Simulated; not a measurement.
Elastic-constant calculation, with input and output: PbSe

PbSe (2 atoms in the cell), computed with DFT, PBEsol, PAW with the program's default frozen-core files, scalar-relativistic; elastic constants from stresses of strained cells, no spin polarisation.

The structure derives from an entry of the Crystallography Open Database. It belongs to a series of runs on one base structure; here: elastic constants by PAW. Figures and captions count atoms from 1; the log counts them from 0 in places.

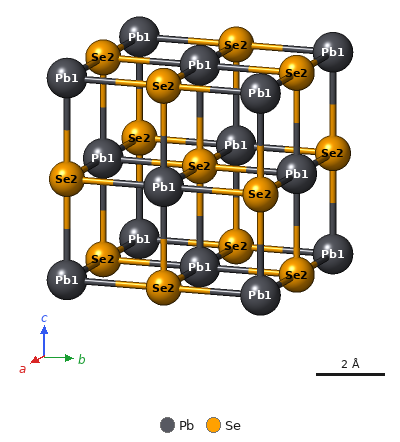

**Figure 1.** The input geometry (ball-and-stick view of the cell 4 times as large as that of the calculation, set on its symmetry axes, seen slightly off an axis; atoms are numbered from 1 in the order of the input). Near neighbours in the crystal (not all of them lie inside the picture): Pb has 6 Se at 3.05 Å; Se has 6 Pb at 3.05 Å.

**Input file**
```yaml
crystal:
  lattice:
    - [3.051090876, 3.051090876, 0.0]
    - [-3.051090876, 3.051090876, 0.0]
    - [0.0, 3.051090876, 3.051090876]
  atoms:
    - { symbol: Pb, position: [0.0, 0.0, 0.0] }
    - { symbol: Se, position: [0.5, 0.5, 0.0] }
kpoints:
  mp_grid: { grid: [10, 10, 10] }
scf:
  occupations: { method: fixed }
hamiltonian:
  xc: pbesol
  pseudopotentials: { kind: paw }
elastic:
  mode: relaxed_ion
  stencil: two_point
  amplitude: 0.005
```

Hardware: 1 thread of Intel Xeon (Granite Rapids), 64 GiB of memory available, shared host.

Command:
```bash
dft run input.yaml --threads 1 --pin off --max-ram 3072MiB --backend cpu --events-out ev --progress --plain --runs-dir out
```

**The program's output**
```
Engine: dft, x86_64-unknown-linux-gnu
Pseudopotentials: kind: paw
Pseudopotential: Pb, paw, valence charge 14, recommended cutoff 420 eV (normal), Pb.paw
Pseudopotential: Se, paw, valence charge 16, recommended cutoff 420 eV (normal), Se.paw
Functional definition: PBEsol
  exchange = pbesol_x
  correlation = pbesol_c
Crystal: 2 atoms, lattice volume = 56.806 Å³
Basis set: ecut = 420 eV, 1067 PW (Γ), exchange–correlation on 60×60×60 points (8 copies of the dense FFT grid, shifted against one another)
Bands: 19, of which v1, the nominal top of the filled ones, is band 15 counted from 1 (14 counted from 0)
Symmetry: 48 space group operations
Space group: Fm-3m (ITA 225), of the structure as read, at distance tolerance 3.8e-5 Å
k-points: 47 of 1000
Non-local potential: Pb, projectors of the file, l = 0: 2, l = 1: 2, l = 2: 2, l = 3: 2
Non-local potential: Se, projectors of the file, l = 0: 2, l = 1: 2, l = 2: 3, l = 3: 1
PAW form: soft (Blöchl's): semilocal exchange-correlation on the pseudo side does not see the compensation charge
PAW frozen core: Pb, regenerated for the run's functional, and the local potential with it (the file was generated under x = pbe(κ = 0.804, μ = 0.2195149727645171), c = pbe(β = 0.06672455060314922))
PAW frozen core: Se, regenerated for the run's functional, and the local potential with it (the file was generated under x = pbe(κ = 0.804, μ = 0.2195149727645171), c = pbe(β = 0.06672455060314922))
PAW one-centre angular grid: Pb, 590 points (default); XC on 64 Gauss nodes
PAW one-centre angular grid: Se, 590 points (default); XC on 64 Gauss nodes
Initial density: superposition of atomic densities (neutral atoms: chi_scale 0, normalization atom), corrected by the library's trained network
Initial wavefunctions: pseudopotential atomic-orbital guess
Functional: x = pbesol(κ = 0.804, μ = 0.12345679012345678), c = pbesol(β = 0.046)
SCF iter   1: F=—  HF=-17180.218085 eV  |F-HF|=—  |Δ(HF+E_count)|=         —  Δρ=2.39e-3  dr2=6.09e-3  ethr=1.77e-3  ⟨swp⟩=4.6  Hψ=3579  notcnv=0  defer=67
preconditioner: auto → none  [insulator: Δε(μ)=0.137 eV  Ē_g=15.246 eV  n_scr=14 (ndim 8)  ℏωp=22.0 eV  f_vac=0.019  ε∞_Penn≈3.1]
SCF iter   2: F=—  HF=-17180.215225 eV  |F-HF|=—  |Δ(HF+E_count)|=   2.86e-3  Δρ=1.11e-3  dr2=8.01e-4  ethr=2.03e-5  ⟨swp⟩=2.8  Hψ=1660  notcnv=0  defer=86
SCF iter   3: F=—  HF=-17180.214987 eV  |F-HF|=—  |Δ(HF+E_count)|=   2.37e-4  Δρ=3.48e-4  dr2=4.71e-5  ethr=2.67e-6  ⟨swp⟩=2.9  Hψ=1671  notcnv=0  defer=85
SCF iter   4: F=—  HF=-17180.214998 eV  |F-HF|=—  |Δ(HF+E_count)|=   1.09e-5  Δρ=1.19e-4  dr2=3.74e-6  ethr=1.57e-7  ⟨swp⟩=2.9  Hψ=1604  notcnv=0  defer=61
SCF iter   5: F=—  HF=-17180.215004 eV  |F-HF|=—  |Δ(HF+E_count)|=   5.80e-6  Δρ=2.18e-5  dr2=2.21e-7  ethr=1.25e-8  ⟨swp⟩=2.0  Hψ=1588  notcnv=0  defer=5
SCF iter   6: F=—  HF=-17180.215002 eV  |F-HF|=—  |Δ(HF+E_count)|=   1.90e-6  Δρ=4.50e-6  dr2=9.67e-9  ethr=7.37e-10  ⟨swp⟩=2.0  Hψ=1598  notcnv=0  defer=4
SCF iter   7: F=—  HF=-17180.215002 eV  |F-HF|=—  |Δ(HF+E_count)|=   5.05e-9  Δρ=6.80e-7  dr2=2.04e-10  ethr=3.22e-11  ⟨swp⟩=2.0  Hψ=1598  notcnv=0  defer=4
SCF iter   8: F=—  HF=-17180.215002 eV  |F-HF|=—  |Δ(HF+E_count)|=  3.64e-11  Δρ=8.75e-8  dr2=4.02e-12  ethr=6.78e-13 (applied; sched 1.00e-12)  ⟨swp⟩=2.0  Hψ=1598  notcnv=0  defer=4
SCF iter   9: F=-17180.215002 eV  HF=-17180.215002 eV  |F-HF|=3.64e-12  |Δ(HF+E_count)|=  3.64e-12  Δρ=6.98e-9  dr2=2.74e-14  ethr=1.00e-12  ⟨swp⟩=4.8  Hψ=4980  notcnv=0
SCF 1 converged in 9 iterations: F = -17180.215002 eV  dr2 = 2.74e-14
  greatest PAW one-centre occupation: 1.000 electrons in one spin orbital (limit 2), on the Se atom at site 1 (counted from 0), in its partial waves of l = 2
Crystal: 2 atoms, lattice volume = 56.522 Å³
Symmetry: 16 space group operations
k-points: 102 of 1000
Initial density: handed on by an earlier stage of this run
Initial wavefunctions: those handed on with the density
iter 1 solved again at ethr=1.62e-7 eV; its pass at ethr=3.10e-3 eV (dr2=4.86e-5 eV) is discarded
SCF iter   1: F=—  HF=-17180.214353 eV  |F-HF|=—  |Δ(HF+E_count)|=         —  Δρ=2.05e-4  dr2=3.56e-5  ethr=1.62e-7  ⟨swp⟩=3.0  Hψ=10576  notcnv=0  defer=191
preconditioner: auto → none  [insulator: Δε(μ)=0.148 eV  Ē_g=15.275 eV  n_scr=14 (ndim 8)  ℏωp=22.1 eV  f_vac=0.016  ε∞_Penn≈3.1]
SCF iter   2: F=—  HF=-17180.214342 eV  |F-HF|=—  |Δ(HF+E_count)|=   1.13e-5  Δρ=8.75e-5  dr2=5.28e-6  ethr=1.19e-7  ⟨swp⟩=2.0  Hψ=2325  notcnv=0  defer=110
SCF iter   3: F=—  HF=-17180.214342 eV  |F-HF|=—  |Δ(HF+E_count)|=   1.42e-7  Δρ=3.56e-5  dr2=1.34e-6  ethr=1.76e-8  ⟨swp⟩=2.2  Hψ=2994  notcnv=0  defer=8
SCF iter   4: F=—  HF=-17180.214341 eV  |F-HF|=—  |Δ(HF+E_count)|=   1.28e-6  Δρ=7.28e-6  dr2=2.44e-8  ethr=4.47e-9  ⟨swp⟩=2.2  Hψ=3468  notcnv=0  defer=3
SCF iter   5: F=—  HF=-17180.214341 eV  |F-HF|=—  |Δ(HF+E_count)|=   1.13e-8  Δρ=1.58e-6  dr2=8.31e-10  ethr=8.13e-11  ⟨swp⟩=2.0  Hψ=2448  notcnv=0  defer=3
SCF iter   6: F=—  HF=-17180.214341 eV  |F-HF|=—  |Δ(HF+E_count)|=  6.11e-10  Δρ=3.40e-7  dr2=2.80e-11  ethr=2.77e-12  ⟨swp⟩=2.0  Hψ=3468  notcnv=0  defer=3
SCF iter   7: F=—  HF=-17180.214341 eV  |F-HF|=—  |Δ(HF+E_count)|=  2.18e-11  Δρ=3.70e-8  dr2=5.61e-13  ethr=9.32e-14 (applied; sched 1.00e-12)  ⟨swp⟩=3.0  Hψ=2968  notcnv=0  defer=3
SCF iter   8: F=-17180.214341 eV  HF=-17180.214341 eV  |F-HF|=3.64e-12  |Δ(HF+E_count)|=    0.00e0  Δρ=7.26e-9  dr2=1.85e-14  ethr=1.00e-12  ⟨swp⟩=4.7  Hψ=6972  notcnv=0
SCF 2 converged in 8 iterations: F = -17180.214341 eV  dr2 = 1.85e-14
Crystal: 2 atoms, lattice volume = 57.090 Å³
Basis set: ecut = 420 eV, 1131 PW (Γ), exchange–correlation on 60×60×60 points (8 copies of the dense FFT grid, shifted against one another)
iter 1 solved again at ethr=2.42e-9 eV; its pass at ethr=3.10e-3 eV (dr2=7.25e-7 eV) is discarded
SCF iter   1: F=—  HF=-17180.214246 eV  |F-HF|=—  |Δ(HF+E_count)|=         —  Δρ=2.39e-4  dr2=7.25e-7  ethr=2.42e-9  ⟨swp⟩=2.3  Hψ=8955  notcnv=0  defer=104
preconditioner: auto → none  [insulator: Δε(μ)=0.184 eV  Ē_g=15.240 eV  n_scr=14 (ndim 8)  ℏωp=22.0 eV  f_vac=0.017  ε∞_Penn≈3.1]
SCF iter   2: F=—  HF=-17180.214393 eV  |F-HF|=—  |Δ(HF+E_count)|=   1.47e-4  Δρ=1.20e-4  dr2=1.85e-7  ethr=2.42e-9  ⟨swp⟩=2.0  Hψ=2297  notcnv=0  defer=104
SCF iter   3: F=—  HF=-17180.214439 eV  |F-HF|=—  |Δ(HF+E_count)|=   4.60e-5  Δρ=1.65e-5  dr2=8.51e-8  ethr=6.17e-10  ⟨swp⟩=2.0  Hψ=2448  notcnv=0  defer=104
SCF iter   4: F=—  HF=-17180.214440 eV  |F-HF|=—  |Δ(HF+E_count)|=   6.17e-7  Δρ=1.14e-6  dr2=1.68e-10  ethr=2.84e-10  ⟨swp⟩=2.1  Hψ=3400  notcnv=0  defer=104
SCF iter   5: F=—  HF=-17180.214440 eV  |F-HF|=—  |Δ(HF+E_count)|=   3.30e-9  Δρ=1.53e-7  dr2=9.73e-12  ethr=5.61e-13 (applied; sched 1.00e-12)  ⟨swp⟩=2.8  Hψ=3404  notcnv=0  defer=104
SCF iter   6: F=—  HF=-17180.214440 eV  |F-HF|=—  |Δ(HF+E_count)|=  3.27e-11  Δρ=4.18e-8  dr2=1.58e-12  ethr=3.24e-14 (applied; sched 1.00e-12)  ⟨swp⟩=2.5  Hψ=2828  notcnv=0  defer=104
SCF iter   7: F=—  HF=-17180.214440 eV  |F-HF|=—  |Δ(HF+E_count)|=  7.28e-12  Δρ=1.70e-8  dr2=2.66e-13  ethr=5.28e-15 (applied; sched 1.00e-12)  ⟨swp⟩=2.1  Hψ=2328  notcnv=0  defer=104
SCF iter   8: F=-17180.214440 eV  HF=-17180.214440 eV  |F-HF|=3.64e-12  |Δ(HF+E_count)|=    0.00e0  Δρ=1.60e-9  dr2=1.45e-15  ethr=1.00e-12  ⟨swp⟩=4.3  Hψ=6004  notcnv=0
SCF 3 converged in 8 iterations: F = -17180.214440 eV  dr2 = 1.45e-15
Basis set: ecut = 420 eV, 1095 PW (Γ), exchange–correlation on 60×60×60 points (8 copies of the dense FFT grid, shifted against one another)
Symmetry: 8 space group operations
k-points: 171 of 1000
iter 1 solved again at ethr=9.87e-8 eV; its pass at ethr=3.10e-3 eV (dr2=2.96e-5 eV) is discarded
SCF iter   1: F=—  HF=-17180.214864 eV  |F-HF|=—  |Δ(HF+E_count)|=         —  Δρ=1.63e-4  dr2=9.06e-6  ethr=9.87e-8  ⟨swp⟩=3.1  Hψ=17475  notcnv=0  defer=336
preconditioner: auto → none  [insulator: Δε(μ)=0.144 eV  Ē_g=15.257 eV  n_scr=14 (ndim 8)  ℏωp=22.0 eV  f_vac=0.017  ε∞_Penn≈3.1]
SCF iter   2: F=—  HF=-17180.214910 eV  |F-HF|=—  |Δ(HF+E_count)|=   4.57e-5  Δρ=7.89e-5  dr2=1.23e-6  ethr=3.02e-8  ⟨swp⟩=2.0  Hψ=3854  notcnv=0  defer=145
SCF iter   3: F=—  HF=-17180.214924 eV  |F-HF|=—  |Δ(HF+E_count)|=   1.42e-5  Δρ=1.46e-5  dr2=3.06e-8  ethr=4.11e-9  ⟨swp⟩=2.0  Hψ=4016  notcnv=0  defer=30
SCF iter   4: F=—  HF=-17180.214924 eV  |F-HF|=—  |Δ(HF+E_count)|=   4.75e-7  Δρ=3.71e-6  dr2=1.56e-8  ethr=1.02e-10  ⟨swp⟩=2.0  Hψ=5814  notcnv=0  defer=30
SCF iter   5: F=—  HF=-17180.214924 eV  |F-HF|=—  |Δ(HF+E_count)|=   5.38e-9  Δρ=5.50e-7  dr2=4.23e-11  ethr=5.21e-11  ⟨swp⟩=3.0  Hψ=5064  notcnv=0  defer=30
SCF iter   6: F=—  HF=-17180.214924 eV  |F-HF|=—  |Δ(HF+E_count)|=  3.17e-10  Δρ=1.50e-7  dr2=2.37e-12  ethr=1.41e-13 (applied; sched 1.00e-12)  ⟨swp⟩=2.0  Hψ=5814  notcnv=0  defer=30
SCF iter   7: F=—  HF=-17180.214924 eV  |F-HF|=—  |Δ(HF+E_count)|=  4.00e-11  Δρ=4.61e-8  dr2=1.68e-13  ethr=7.89e-15 (applied; sched 1.00e-12)  ⟨swp⟩=2.0  Hψ=5809  notcnv=0  defer=30
SCF iter   8: F=-17180.214924 eV  HF=-17180.214924 eV  |F-HF|=7.28e-12  |Δ(HF+E_count)|=  3.64e-12  Δρ=4.27e-9  dr2=1.08e-15  ethr=1.00e-12  ⟨swp⟩=4.1  Hψ=10530  notcnv=0
SCF 4 converged in 8 iterations: F = -17180.214924 eV  dr2 = 1.08e-15
iter 1 solved again at ethr=7.57e-10 eV; its pass at ethr=3.10e-3 eV (dr2=2.27e-7 eV) is discarded
SCF iter   1: F=—  HF=-17180.214861 eV  |F-HF|=—  |Δ(HF+E_count)|=         —  Δρ=1.39e-4  dr2=2.27e-7  ethr=7.57e-10  ⟨swp⟩=2.1  Hψ=14942  notcnv=0  defer=176
preconditioner: auto → none  [insulator: Δε(μ)=0.144 eV  Ē_g=15.257 eV  n_scr=14 (ndim 8)  ℏωp=22.0 eV  f_vac=0.016  ε∞_Penn≈3.1]
SCF iter   2: F=—  HF=-17180.214909 eV  |F-HF|=—  |Δ(HF+E_count)|=   4.80e-5  Δρ=6.96e-5  dr2=5.74e-8  ethr=7.57e-10  ⟨swp⟩=1.8  Hψ=3509  notcnv=0  defer=176
SCF iter   3: F=—  HF=-17180.214924 eV  |F-HF|=—  |Δ(HF+E_count)|=   1.55e-5  Δρ=2.14e-6  dr2=4.86e-9  ethr=1.91e-10  ⟨swp⟩=1.9  Hψ=3530  notcnv=0  defer=176
SCF iter   4: F=—  HF=-17180.214924 eV  |F-HF|=—  |Δ(HF+E_count)|=  5.42e-10  Δρ=1.64e-7  dr2=9.38e-12  ethr=1.62e-11  ⟨swp⟩=2.4  Hψ=4665  notcnv=0  defer=176
SCF iter   5: F=—  HF=-17180.214924 eV  |F-HF|=—  |Δ(HF+E_count)|=  7.28e-12  Δρ=3.93e-8  dr2=7.15e-13  ethr=3.13e-14 (applied; sched 1.00e-12)  ⟨swp⟩=2.0  Hψ=5811  notcnv=0  defer=176
SCF iter   6: F=-17180.214924 eV  HF=-17180.214924 eV  |F-HF|=1.09e-11  |Δ(HF+E_count)|=    0.00e0  Δρ=1.39e-8  dr2=8.45e-14  ethr=1.00e-12  ⟨swp⟩=4.9  Hψ=12008  notcnv=0
SCF 5 converged in 6 iterations: F = -17180.214924 eV  dr2 = 8.45e-14
SCF converged after 9 iterations
Free energy (F): -17180.215002 eV
Harris-Foulkes:  -17180.215002 eV  (|F-HF|=3.64e-12)
Internal energy: -17180.215002 eV  (E = F + TS)
E sigma→0 (E₀):  -17180.215002 eV
Fermi energy:    9.033190 eV
--- Per-component energies (eV) ---
  E_band       = -426.183300
  E_kinetic    = 406.236235
  E_local      = -3516.263991  (includes V_loc(G=0)·N_el)
  E_nonlocal   = -240.728750
  E_hartree    = 1635.012285
  E_xc         = -322.993128
  E_vxc        = -231.500120  (∫ρ·V_xc dr)
  E_paw        = -12121.404657  (= ΣΔE_a)
  E_vpaw       = -113.950665  (= ΣTr[D̂ρ^β])
  E_aug_tail   = -0.000570  (compensation charges beyond the density's cutoff)
  E_ewald      = -3021.142993
  E_core_change = 1.070567  (= ΣΔE_core)
  E_smearing   = -0.000000  (= −TS)
  E_closure    = 0.000000  (closes the sum)
  Σ components = -17180.215002   (vs F -17180.215002, Δ=0.00e0)
--- Forces (eV/Å), atoms counted from 1 ---
  atom   1  Pb     0.00000000     0.00000000    -0.00000000
  atom   2  Se     0.00000000    -0.00000000     0.00000000
  max |Σ_I F_I| component: 5.59e-31 eV/Å
--- Stress (GPa, compression-positive) ---
        0.020352      -0.000000       0.000000
       -0.000000       0.020352       0.000000
       -0.000000      -0.000000       0.020352
  P = ⅓ Tr σ = 0.0204 GPa (0.204 kbar)
--- Band table (eV; the first three rows and the last of 47) ---
  k-point 0: bands = ["-38.2983", "-38.2983", "-38.2959", "-38.2959", "-38.2959", "-7.7541", "-7.7541", "-7.7541", "-7.7535", "-7.7535", "-4.6670", "2.7121", "7.1073", "7.1073", "7.1073", "13.7218", "13.7218", "13.7218", "15.4565"]
  k-point 1: bands = ["-38.2983", "-38.2983", "-38.2959", "-38.2959", "-38.2959", "-7.7603", "-7.7559", "-7.7516", "-7.7498", "-7.7498", "-4.5622", "2.3913", "6.9561", "6.9561", "7.6746", "12.1501", "13.5867", "13.5867", "14.7230"]
  k-point 2: bands = ["-38.2983", "-38.2983", "-38.2959", "-38.2958", "-38.2958", "-7.7855", "-7.7608", "-7.7466", "-7.7383", "-7.7383", "-4.2563", "1.8346", "6.5803", "6.5803", "8.0666", "10.8619", "13.6200", "13.6200", "13.8020"]
  k-point 46: bands = ["-38.2983", "-38.2983", "-38.2958", "-38.2958", "-38.2958", "-7.8459", "-7.7569", "-7.7406", "-7.7396", "-7.7091", "-3.1948", "0.8484", "4.8618", "4.9542", "8.2092", "10.7484", "13.7224", "13.8546", "16.5863"]
--- Elastic constants: 2 strain directions × 2 members + reference (group order 48) ---
  dense FFT box of the reference and of every strained cell: 30×30×30
  strains applied: 11, 23; error gains: componentwise 1.00 (the most a stress slope's error grows in a printed constant), spectral 1.73 (1 for all six strains in a standard setting)
  C = ∂σ_k/∂η_j (tension-positive GPa; Voigt order 11 22 33 23 13 12):
       138.271     11.658     11.658      0.000      0.000     -0.000
        11.658    138.271     11.658      0.000      0.000     -0.000
        11.658     11.658    138.271      0.000      0.000     -0.000
         0.000     -0.000      0.000     17.599     -0.000      0.000
        -0.000     -0.000      0.000      0.000     17.599      0.000
         0.000     -0.000      0.000      0.000      0.000     17.599
  reference stress σ⁰ (GPa):     -0.020     -0.020     -0.020      0.000     -0.000      0.000
  C* (energy form; C + prestress term) asymmetry max|C*_kj − C*_jk| = 5.329e-15 GPa — a small one proves nothing (zero by symmetry where the batch's group is 432, −43m or m−3m); a large one is finite-difference/SCF noise where every solve meets its electron count
  moduli (Voigt/Reuss/Hill, GPa): K = 53.86/53.86/53.86   G = 35.88/24.75/30.31   E = 76.58   ν = 0.263
  mechanically stable: yes (min eigenvalue of sym C = 17.60 GPa)
  strain η (Voigt 11):  stress-route row diagonal C_11 = 138.27 GPa, energy-path curvature d²(F+E_count+ΔE)/dδ²/Ω₀ = 138.32 GPa
         δ    σ_11 (GPa)             F (eV)   n_scf  n_hpsi   n_pw
    -5.000e-3      -0.7342      -17180.2143410       8   37279   1121   relax 0 steps, max|allowed force component| 1.58e-30 eV/Å
     5.000e-3       0.6485      -17180.2144397       8   33720   1131   relax 0 steps, max|allowed force component| 7.10e-30 eV/Å
  strain η (Voigt 23):  stress-route row diagonal C_44 = 17.60 GPa, energy-path curvature d²(F+E_count+ΔE)/dδ²/Ω₀ = 17.67 GPa
         δ    σ_23 (GPa)             F (eV)   n_scf  n_hpsi   n_pw
    -5.000e-3      -0.0880      -17180.2149243       8   61822   1123   relax 0 steps, max|allowed force component| 1.26e-29 eV/Å
     5.000e-3       0.0880      -17180.2149243       6   47921   1123   relax 0 steps, max|allowed force component| 7.77e-31 eV/Å
```

**File elastic.tsv**
```
# convention: tension-positive GPa; Voigt order 11 22 33 23 13 12; engineering shear strains; stresses and constants hold the Pulay correction, whose part of sigma0, of c and of each member's stress the lines and columns named pulay_correction_..._gpa give (of
# sigma0_gpa = -2.0351838541e-2 -2.0351838541e-2 -2.0351838541e-2 2.3161111831e-17 -5.7902779576e-17 2.0845000647e-16
# pulay_correction_sigma0_gpa = -1.6905830549e-2 -1.6905830549e-2 -1.6905830549e-2 1.4136420795e-21 -7.0682103975e-22 1.3473776070e-21
# c_energy_asymmetry_gpa = 5.3290705182e-15
# group_order = 48
# error_gain_componentwise = 1.0000000000e0	error_gain_spectral = 1.7320508076e0
# k_voigt_gpa = 5.3862515780e1	k_reuss_gpa = 5.3862515780e1	k_hill_gpa = 5.3862515780e1
# g_voigt_gpa = 3.5881891394e1	g_reuss_gpa = 2.4745455584e1	g_hill_gpa = 3.0313673489e1
# youngs_gpa = 7.6575523525e1	poisson = 2.6305252235e-1
# min_eigenvalue_gpa = 1.7598932491e1	stable = true
# k	c_k1_gpa	c_k2_gpa	c_k3_gpa	c_k4_gpa	c_k5_gpa	c_k6_gpa	c_energy_k1_gpa	c_energy_k2_gpa	c_energy_k3_gpa	c_energy_k4_gpa	c_energy_k5_gpa	c_energy_k6_gpa	pulay_correction_c_k1_gpa	pulay_correction_c_k2_gpa	pulay_correction_c_k3_gpa	pulay_correction_c_k4_gpa	pu
```

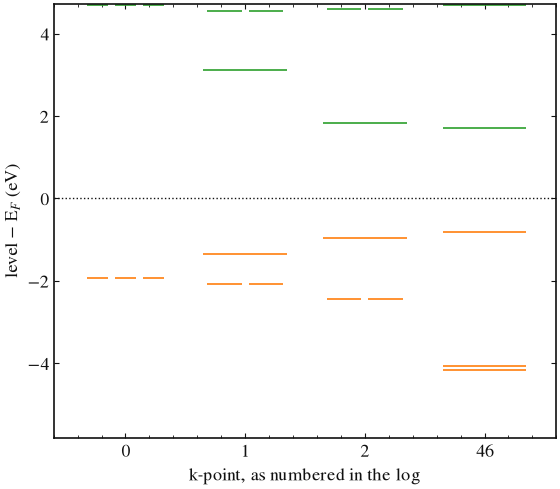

**Figure 2.** Kohn–Sham levels near the Fermi level (dotted) at the few k-points that the log prints; levels within 0.02 eV of each other stand side by side. Among these points the highest filled and lowest empty levels are 2.54 eV apart; the gap on the full mesh, 0.17 eV, has an edge at a point that isn't printed.

**Key numbers**

| quantity | value |
| --- | --- |
| outcome | converged |
| space group (tolerance 0.01 Å) | Fm-3m (225) |
| electrons treated | 30 |
| free energy | −17180.2150 eV |
| Fermi energy | 9.033 eV |
| gap on the k-point mesh | 0.17 eV |
| pressure | 0.02 GPa |
| largest force (length of the vector) | under 0.001 eV/Å |
| wall time | 16 s |
| peak memory | 0.49 GiB |

Spin–orbit coupling is left out, which matters for Pb.
